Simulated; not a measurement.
# H_O in SrO (Fm-3m): charge-transition levels and formation energies, part 2 of 2

Charge states of H_O in SrO (Fm-3m), set against the band edges. Model: a cell of 54 host atoms with 1 O taken out and 1 H put in.

Place-levels on r2SCAN runs: charge-transition levels and formation energies with image-charge correction and potential alignment at the atomic sites; PAW set soft_1.

So far: The structure; Charge states.

## Step 3: place-levels, r2SCAN

A charged cell interacts with its images and the background, and its potential has another zero than the host's. place-levels removes the first by a point-charge model, screened by the static dielectric constant since the ions have relaxed around the charge, and the second by comparing potentials at atoms far from the defect.

The host is a run of the defect-free crystal in the same cutoffs, grids and k-points, so that basis and sampling errors cancel in part in the differences. Its band edges come from a run of the primitive cell that searches the zone for them. Chemical potentials are energies per atom of O (O2 molecule) and H (H2 molecule), run with the same functional and cutoff.

Input file levels.point.yaml:

```yaml
host:
  run: host.point.run
  levels_from: { run: edges.point.run }
states: [qm1.point.run, q0_M1.point.run, qp1.point.run, qp2_M1.point.run, qm1_M2.point.run]
geometry_from:
  qm1.point.run: qm1.relax.run
  q0_M1.point.run: q0_M1.relax.run
  qp1.point.run: qp1.relax.run
  qp2_M1.point.run: qp2_M1.relax.run
  qm1_M2.point.run: qm1_M2.relax.run
chemical_potentials:
  O:
    energy: -565.989614
    dataset: <sha256 of the dataset>
  H:
    energy: -15.945394
    dataset: "<sha256 of the dataset>"
epsilon: 3.86
static_epsilon: 21.43
vertical:
  - { from: qm1.point.run, to: qm1.point_neutral.run }
  - { from: qp1.point.run, to: qp1.point_neutral.run }
  - { from: qp2_M1.point.run, to: qp2_M1.point_neutral.run }
  - { from: qm1_M2.point.run, to: qm1_M2.point_neutral.run }
```

The run is started by

```bash
$ dft place-levels levels.point.yaml -- --threads 4 --pin off --max-ram 15073MiB
```

Numbers of over 12 decimals in the logs are rounded to 6 here.

The program printed:

```text
[... repeated set-up lines and file paths are left out, and long positions are rounded to six places ...]
(+2/+1) 0.000 eV above the valence edge (-0.207 eV without the band-filling correction), 3.799 eV under the conduction edge
(+1/0) 3.833 eV above the valence edge (+3.960 eV without the band-filling correction), in the conduction band
(0/-1) 3.857 eV above the valence edge (+4.120 eV without the band-filling correction), in the conduction band
formation energy of charge +2: +2.148 eV with the Fermi level at the valence edge
formation energy of charge +1: +2.148 eV with the Fermi level at the valence edge
formation energy of charge 0: +5.981 eV with the Fermi level at the valence edge
formation energy of charge -1: +9.838 eV with the Fermi level at the valence edge
vertical -1 to 0: no energy, since no alignment is typed
  the change from vertical[0].from (qm1.point.run) to vertical[0].to (qm1.point_neutral.run): by its potential at epsilon 3.86 it is spread over the cell along a vector, with an rms radius of about 7.3 Å (4.1 4.3 4.2 Å across the planes of the cell's [...]
vertical +1 to 0: no energy, since no alignment is typed
  the change from vertical[1].from (qp1.point.run) to vertical[1].to (qp1.point_neutral.run): by its potential at epsilon 3.86 it is spread over the cell along a vector, with an rms radius of about 7.5 Å (4.3 4.3 4.3 Å across the planes of the cell's [...]
vertical +2 to 0: no energy, since no alignment is typed
  the change from vertical[2].from (qp2_M1.point.run) to vertical[2].to (qp2_M1.point_neutral.run): by its potential at epsilon 3.86 it is spread over the cell along a vector, with an rms radius of about 7.5 Å (4.3 4.3 4.3 Å across the planes of the cell's [...]
vertical -1 to 0: no energy, since no alignment is typed
  the change from vertical[3].from (qm1_M2.point.run) to vertical[3].to (qm1_M2.point_neutral.run): by its potential at epsilon 3.86 it stands at 0.656 0.689 0.309, with an rms radius of about 6.3 Å (3.8 3.5 3.7 Å across the planes of the cell's vectors); [...]
  edges by r2scan of host.levels_from (edges.point.run), its mesh sampled to repeats of 32.84 Å (the valence edge +0.086 eV and the conduction edge -0.223 eV from those of the host's own run), gap 3.799 eV; the host is sampled to repeats of 21.89 Å
  the defect's cells are sampled to repeats of 21.89 Å, like sampling
  charge +2: -110893.5794 eV with its correction of +0.143 eV, at epsilon 21.43, aligned at sites: -0.1273 eV, mean over 21 atomic sites at or beyond 5.47 Å from the defect at [0.6667, 0.6667, 0.3333], with -0.000000 for the charge's moments and without [...]
  states[3] (qp2_M1.point.run): levels filled in part (TS 0.008 eV): its energy is of no whole electron's
  charge +1: -110886.2710 eV with its correction of +0.062 eV, at epsilon 21.43, aligned at sites: -0.0376 eV, mean over 21 atomic sites at or beyond 5.47 Å from the defect at [0.6667, 0.6667, 0.3333], with +0.000000 for the charge's moments and without [...]
  charge 0: +0.000 eV for its dipole among its images, +0.000 omitted
  states[1] (q0_M1.point.run): levels filled in part (TS 0.003 eV): its energy is of no whole electron's
  charge -1: -110863.1591 eV with its correction of +0.093 eV, at epsilon 21.43, aligned at sites: +0.0065 eV, mean over 21 atomic sites at or beyond 5.47 Å from the defect at [0.6667, 0.6667, 0.3333], with +0.000000 for the charge's moments and without [...]
  states[0] (qm1.point.run): levels filled in part (TS 0.004 eV): its energy is of no whole electron's
  charge -1: states[4] (qm1_M2.point.run) stands 0.267 eV higher, with a moment of 2.00 μB against 0.00
  states[4] (qm1_M2.point.run): levels filled in part (TS 0.004 eV): its energy is of no whole electron's
  of states[3] (qp2_M1.point.run): it parts from the run at its places by a charge that spreads by about 4.3 Å along one vector (1.5 Å or more is wide), by its potential at epsilon 3.86, taken for that of held ions (one typed too small widens it), where the [...]
  of states[2] (qp1.point.run): how wide its charge is, is not read beside other atoms or cores, and a band state would take no correction. [...]
  of states[1] (q0_M1.point.run): a band-filling correction moves a carrier to the host's band edge, which changes its energy by -0.127 eV; [...]
  of states[0] (qm1.point.run): it parts from the run at its places by a charge that spreads by about 4.3 Å along one vector (1.5 Å or more is wide), by its potential at epsilon 3.86, taken for that of held ions (one typed too small widens it), where the cell [...]
  of states[4] (qm1_M2.point.run): it parts from the run at its places by a charge that spreads by about 3.8 Å along one vector (1.5 Å or more is wide), by its potential at epsilon 3.86, taken for that of held ions (one typed too small widens it), where the [...]
  vertical[0].from (qm1.point.run): levels filled in part (TS 0.004 eV): its energy is of no whole electron's
  of vertical[0].from (qm1.point.run): it parts from the run at its places by a charge that spreads by about 4.3 Å along one vector (1.5 Å or more is wide), by its potential at epsilon 3.86, taken for that of held ions (one typed too small widens it), where [...]
  vertical[0].to (qm1.point_neutral.run): levels filled in part (TS 0.001 eV): its energy is of no whole electron's
  of vertical[0].to (qm1.point_neutral.run): its moments are held at its close (magnetization.spin_locking), by a field of 0.094 eV a Bohr magneton, and its energy and levels are of the state that this holds: a run that lets them go can end lower; [...]
  of vertical[1].from (qp1.point.run): it parts from the run at its places by a charge that spreads by about 4.3 Å along one vector (1.5 Å or more is wide), by its potential at epsilon 3.86, taken for that of held ions (one typed too small widens it), where [...]
  vertical[1].to (qp1.point_neutral.run): levels filled in part (TS 0.005 eV): its energy is of no whole electron's
  of vertical[1].to (qp1.point_neutral.run): its moments are held at its close (magnetization.spin_locking), by a field of 0.098 eV a Bohr magneton, and its energy and levels are of the state that this holds: a run that lets them go can end lower; [...]
  vertical[2].from (qp2_M1.point.run): levels filled in part (TS 0.008 eV): its energy is of no whole electron's
  of vertical[2].from (qp2_M1.point.run): stability_check_not_made; [...]
  vertical[2].to (qp2_M1.point_neutral.run): levels filled in part (TS 0.005 eV): its energy is of no whole electron's
  of vertical[2].to (qp2_M1.point_neutral.run): its moments are held at its close (magnetization.spin_locking), by a field of 0.097 eV a Bohr magneton, and its energy and levels are of the state that this holds: a run that lets them go can end lower; [...]
  vertical[3].from (qm1_M2.point.run): levels filled in part (TS 0.004 eV): its energy is of no whole electron's
  of vertical[3].from (qm1_M2.point.run): its moments are held at its close (magnetization.spin_locking), by a field of 0.211 eV a Bohr magneton, and its energy and levels are of the state that this holds: a run that lets them go can end lower; [...]
  vertical[3].to (qm1_M2.point_neutral.run): levels filled in part (TS 0.004 eV): its energy is of no whole electron's
  of vertical[3].to (qm1_M2.point_neutral.run): its moments are held at its close (magnetization.spin_locking), by a field of 0.096 eV a Bohr magneton, and its energy and levels are of the state that this holds: a run that lets them go can end lower; [...]
```

Elapsed: 0.54 s, on 4 threads of Arm Neoverse V2, shared host.

Under r2SCAN the gap is 3.80 eV, (+2/+1) 0.00 (with band filling), (+1/0) 3.83 (outside the gap) (with band filling), (0/−1) 3.86 (outside the gap) (with band filling) eV.

Levels between the charges placed, in eV above the valence top:

```
        gap (eV)  (+2/+1)  (+1/0)  (0/−1)
r2SCAN      3.80     0.00    3.83    3.86
```

Corrections by state:

```
charge  moment (μB)  image terms and alignment (eV)  band filling (eV)  ε used  over the lowest of its charge, as the program ranks them, band filling apart (eV)
    +2          1.0                           0.143             -0.207   21.43                                                                              0.000
    +1          0.0                           0.062                  -   21.43                                                                              0.000
     0          1.0                           0.000             -0.127       -                                                                              0.000
    −1          0.0                           0.093             -0.390   21.43                                                                              0.000
    −1          2.0                           0.107                  -   21.43                                                                              0.267
```

The charged structures listed were also run neutral, and place-levels reads from each pair, by the potential or the spins, how wide the charge is by which they differ; that can be the carrier of either run.

```
charge  rms radius (Å)  spread where it is widest against the cell (Å)  wide from (Å)  reading
    +2             7.5                                            4.32           1.55     wide
    +1             7.5                                            4.32           1.55     wide
    −1             7.3                                            4.32           1.55     wide
```

The neutral runs of these pairs need not share the spin of the lowest neutral state, and very wide values only mean spread over the cell.

From the program's caveats on the states, each cut to its opening words:

- charge +2 (1 μB), −1: it parts from the run at its places by a charge that spreads by about 4.3 Å along one vector (1.5 Å or more is wide), by its potential at epsilon 3.86, taken [...]
- charge +2 (1 μB): a band-filling correction moves a carrier to the host's band edge, which changes its energy by -0.207 eV
- charge +2 (1 μB), +1, 0 (1 μB), −1, −1 (2 μB): its alignment with the host at atomic sites is doubtful: the cell is too small to show whether the defect's potential has decayed: take a larger one
- charge +2 (1 μB), 0 (1 μB), −1 (2 μB): flagged: stability check not made
- charge +1: how wide its charge is, is not read beside other atoms or cores, and a band state would take no correction
- charge 0 (1 μB): a band-filling correction moves a carrier to the host's band edge, which changes its energy by -0.127 eV
- charge 0 (1 μB): its moments are held at its close (magnetization.spin_locking), by a field of 0.096 eV a Bohr magneton, and its energy and levels are of the state that this [...]
- charge −1: a band-filling correction moves a carrier to the host's band edge, which changes its energy by -0.390 eV
- charge −1: the host's ions (past the first shell or, of a walk that freed a part, those that it held) aren't shown at rest: they stand up to 0.042 Å off their sites, 0.48 [...]
- charge −1 (2 μB): it parts from the run at its places by a charge that spreads by about 3.8 Å along one vector (1.5 Å or more is wide), by its potential at epsilon 3.86, taken [...]
- charge −1 (2 μB): the host's ions (past the first shell or, of a walk that freed a part, those that it held) aren't shown at rest: they stand up to 0.038 Å off their sites, 0.49 [...]
- charge −1 (2 μB): its moments are held at its close (magnetization.spin_locking), by a field of 0.211 eV a Bohr magneton, and its energy and levels are of the state that this [...]

The host's formation energy from the elements is -2.976 eV per atom; it sets how far the chemical potentials can move.

Limit set by the element alone; other compounds of these elements are not counted. Chemical potentials from the elements' reference states: O 0.00 eV, Sr -5.95 eV, H 0.00 eV. Formation energy by charge state (O-rich; gap 3.80 eV):

```
charge  at valence top (eV)  at conduction bottom (eV)  correction included (eV)
    +2                 2.15                       9.75                     -0.06
    +1                 2.15                       5.95                      0.06
     0                 5.98                       5.98                     -0.13
    −1                 9.84                       6.04                     -0.30
```

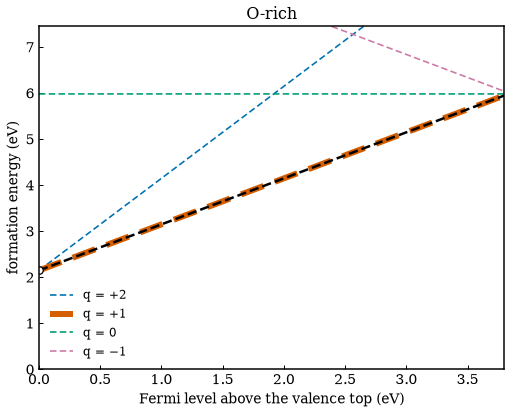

Formation energy against Fermi level; the thick line follows the lowest charge state and circles mark the transition levels.

Limit set by the element alone; other compounds of these elements are not counted. Chemical potentials from the elements' reference states: Sr 0.00 eV, O -5.95 eV, H 0.00 eV. Formation energy by charge state (Sr-rich; gap 3.80 eV):

```
charge  at valence top (eV)  at conduction bottom (eV)  correction included (eV)
    +2                -3.80                       3.79                     -0.06
    +1                -3.80                       0.00                      0.06
     0                 0.03                       0.03                     -0.13
    −1                 3.89                       0.09                     -0.30
```

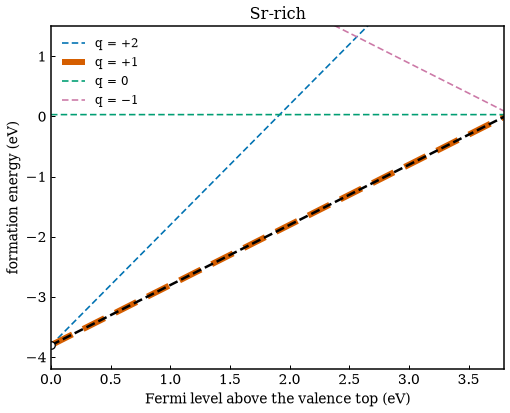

Formation energy against Fermi level; the thick line follows the lowest charge state and circles mark the transition levels.

## Step 4: The same at the relaxations' own k-points

The relaxations' own energies give the levels at their sampling, for comparison.

Input file levels.relax_mesh.yaml:

```yaml
host:
  run: host.relax.run
  levels_from: { run: edges.relax.run }
states: [qm1.relax.run, q0_M1.relax.run, qp1.relax.run, qp2_M1.relax.run, qm1_M2.relax.run]
chemical_potentials:
  O:
    energy: -565.989614
    dataset: <sha256 of the dataset>
  H:
    energy: -15.945394
    dataset: "<sha256 of the dataset>"
```

The run is started by

```bash
$ dft place-levels levels.relax_mesh.yaml -- --threads 4 --pin off --max-ram 15073MiB
```

The program printed:

```text
(+2/+1) 0.001 eV beneath the valence edge (-0.161 eV without the band-filling correction), in the valence band
[...]
formation energy of charge +2: +2.101 eV with the Fermi level at the valence edge
formation energy of charge +1: +2.100 eV with the Fermi level at the valence edge
formation energy of charge 0: +5.943 eV with the Fermi level at the valence edge
formation energy of charge -1: +9.824 eV with the Fermi level at the valence edge
  edges by r2scan of host.levels_from (edges.relax.run), its mesh sampled to repeats of 32.84 Å (the valence edge +0.075 eV and the conduction edge -0.477 eV from those of the host's own run), gap 3.799 eV; the host is sampled to repeats of 10.95 Å
[... the lines on each state left out ...]
```

It took 0.16 s on 4 threads.

Levels between neighbouring charges, in eV above the valence top:

```
                        gap (eV)  (+2/+1)  (+1/0)  (0/−1)
one point at (¼, ¼, ¼)      3.80     0.00    3.84    3.88
  a 2×2×2 shifted mesh      3.80     0.00    3.83    3.86
```

Going from one point at (¼, ¼, ¼) to a 2×2×2 shifted mesh moves formation energies against the elements by up to 0.05 eV; band-filling terms, which differ between samplings, are in these energies.

## Step 5: place-levels, PBEsol

PBEsol on the same structure is run to see how far the result rests on the functional, though not on the errors that semilocal functionals share; the sampling changes too, to one point at (¼, ¼, ¼), so differences hold both changes.

Input file qm1.pbesol/input.yaml:

```yaml
crystal:
  checkpoint: "../qm1.relax.run"
  host: checkpoint
total_charge: -1
basis:
  ecutwfc: 420
  xc_grid: 2
hamiltonian:
  xc: pbesol
  pseudopotentials: { kind: paw, paw: { folder: soft_1 }, xc_functional: pbe }
kpoints:
  mp_grid: { grid: [1, 1, 1], shift: [0.25, 0.25, 0.25] }
scf:
  occupations: { method: fermi_dirac, width: 0.01 }
  max_iter: 60
output:
  forces: true
  eigenvalues: true
  charged_corrections:
    epsilon: 3.86
    static_epsilon: 21.43
    defect_position: [0.666667, 0.666667, 0.333333]
checkpoint:
  write: "../qm1.pbesol.run"
  compress: false
  write_wavefunctions: false
  write_every: 100000
```

Run time: 17 s. Hardware: 4 threads; peak memory 1.5 GiB; 65 s of CPU time.

Input file levels.pbesol.yaml:

```yaml
host:
  run: host.pbesol.run
states: [qm1.pbesol.run, q0_M1.pbesol.run, qp1.pbesol.run, qp2_M1.pbesol.run, qm1_M2.pbesol.run]
geometry_from:
  qm1.pbesol.run: qm1.relax.run
  q0_M1.pbesol.run: q0_M1.relax.run
  qp1.pbesol.run: qp1.relax.run
  qp2_M1.pbesol.run: qp2_M1.relax.run
  qm1_M2.pbesol.run: qm1_M2.relax.run
chemical_potentials:
  O:
    energy: -558.291301
    dataset: <sha256 of the dataset>
  H:
    energy: -15.609228
    dataset: "<sha256 of the dataset>"
```

The run is started by

```bash
$ dft place-levels levels.pbesol.yaml -- --threads 4 --pin off --max-ram 15073MiB
```

The program printed:

```text
[...]
formation energy of charge +2: +2.101 eV with the Fermi level at the valence edge
formation energy of charge +1: +2.101 eV with the Fermi level at the valence edge
formation energy of charge 0: +5.348 eV with the Fermi level at the valence edge
formation energy of charge -1: +8.647 eV with the Fermi level at the valence edge
  edges by pbesol, gap 3.197 eV; the host is sampled to repeats of 10.95 Å
[... the lines on each state left out ...]
```

Elapsed: 0.23 s, on 4 threads.

Under PBEsol the gap is 3.20 eV, (+2/+1) 0.00 (with band filling), (+1/0) 3.25 (outside the gap) (with band filling), (0/−1) 3.30 (outside the gap) (with band filling) eV.

## Step 6: Cost and result

Levels between neighbouring charges, in eV above each run's own valence top:

```
                                        gap (eV)  (+2/+1)  (+1/0)  (0/−1)  CPU time a state at this stage (restarts are quicker than cold starts)
            r2SCAN, 2×2×2 shifted mesh      3.80     0.00    3.83    3.86                                                                  15 min
PBEsol on r2SCAN structures, (¼, ¼, ¼)      3.20     0.00    3.25    3.30                                                                 2.3 min
```

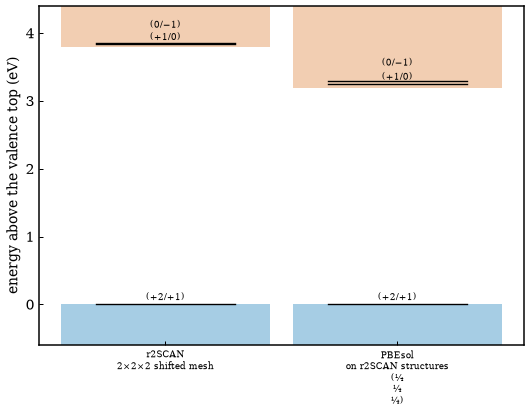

Levels between stable charges at each rung, each against its own band edges (shaded).

## Step 7: Outcome

```json
{
  "gap of the host": "3.80 eV (r2SCAN)",
  "level (plus 2/plus 1)": "0.00 eV above the valence top (-0.21 eV above the valence top without the band-filling term)",
  "level (plus 1/0)": "3.83 eV above the valence top, past the conduction bottom (3.96 eV above the valence top without the band-filling term)",
  "level (0/minus 1)": "3.86 eV above the valence top, past the conduction bottom (4.12 eV above the valence top without the band-filling term)",
  "lowest of the charges placed, just above the valence top (0.02 eV)": "+1",
  "lowest of the charges placed, just below the conduction bottom (0.02 eV)": "+1",
  "lowest formation energy at mid-gap of the charges run, O-rich": "4.05 eV",
  "lowest formation energy at mid-gap of the charges run, Sr-rich": "-1.90 eV"
}
```

What this shows: Of the charges placed (−1, 0, +1 and +2), +1 is the lowest from 0.02 eV above the valence top to 0.02 eV below the conduction bottom, a gap of 3.80 eV. States placed: +2 at 1 μB; +1 at 0 μB; 0 at 1 μB; −1 at 0 μB and 2 μB. Other spin states or structures, where not listed, weren't placed. The program finds carriers beyond a band edge of the host and adds a band-filling term at charge −1 (-0.39 eV), 0 (-0.13 eV) and +2 (-0.21 eV); steps to such a charge show no bound level, and a defect level inside a band would be read the same way. H is taken at its element; compounds, which aren't counted here, bound the chemical potentials and would shift these formation energies. The lowest formation energy (Sr-rich) is negative across the gap: either these chemical potentials lie beyond what competing compounds allow, or the charged defect would drive the Fermi level out of the gap. Going from one point at (¼, ¼, ¼) to a 2×2×2 shifted mesh moves formation energies against the elements by up to 0.05 eV; band-filling terms, which differ between samplings, are in these energies. The program doubts the alignment of potentials for at least one state, a sign that the cell is small. Limits: r2SCAN makes the gap too small and tends to spread out bound carriers; where a gas molecule sets a chemical potential or the host's formation energy, its binding is uncorrected; force components of up to 0.15 eV/Å remain in a run at the final settings.

[Logs are printed without paths, hosts, clocks, repeated set-up lines and the standing remarks that a program may print on its own settings, such as how far it seeks lower states.]

[Hosts, paths, dates, database ids (printed as entryN), source tags and the programs' standing remarks are cut or masked in the printed files.]

[Where a table of states has a column of steps, it counts the stored structures, which are thinned; the runs took as many ionic steps or more.]

[A defect's name tells the site on which it was built; relaxed atoms can leave that site.]

[For some hosts the program warned that the k-mesh of the response run may be too coarse for force constants and the static dielectric constant; such warnings are not shown here.]
